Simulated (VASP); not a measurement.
# Electronic density of states of ZrC

ZrC in the cubic space group Fm3̄m, a = 4.711 Å. Computed with PBE in VASP (a plane-wave cutoff of 520 eV and 17 × 17 × 17 k-points). The cell was relaxed with PBE. Zero is the Fermi level.

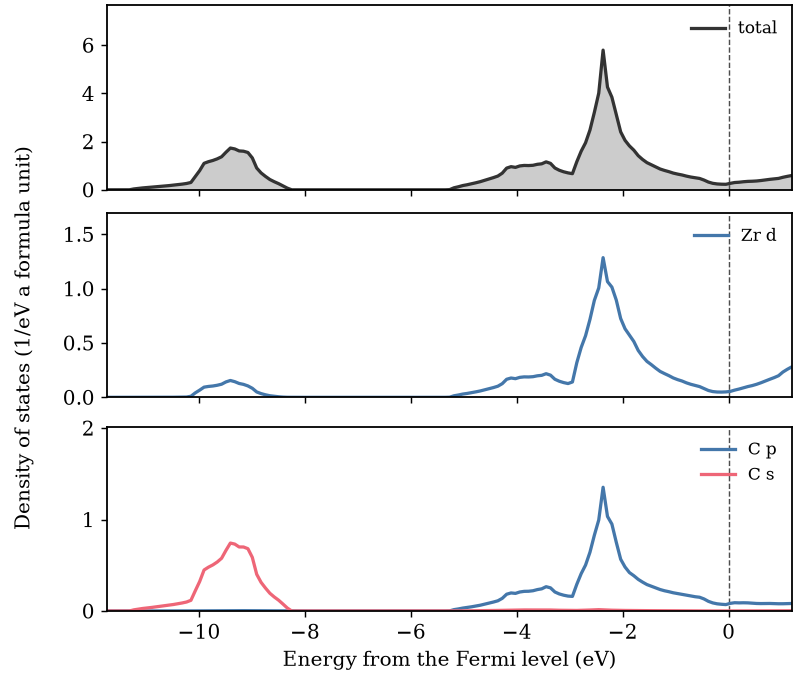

The density of states at the Fermi level is 0.25 per eV and formula unit. The Fermi level lies in a dip, since the 2 eV below it average 0.81. From about −5.2 eV up to zero the filled states follow one another without a break and hold 6 electrons a formula unit. The next group, from −11.2 to −8.3 eV, holds 2 electrons: mainly C s (about 40 %). The run's other 8 electrons a formula unit lie deeper. The curves by orbital and the shares of the total count only what lies inside spheres round the atoms; the rest lies between them.

Cost of the run (VASP, SCF and DOS, PBE, ZrC, 2 atoms, k-mesh 17×17×17, cutoff 520 eV): 23 s of wall time on 2 MPI ranks of AMD EPYC 9R45 (Zen 5), shared host.
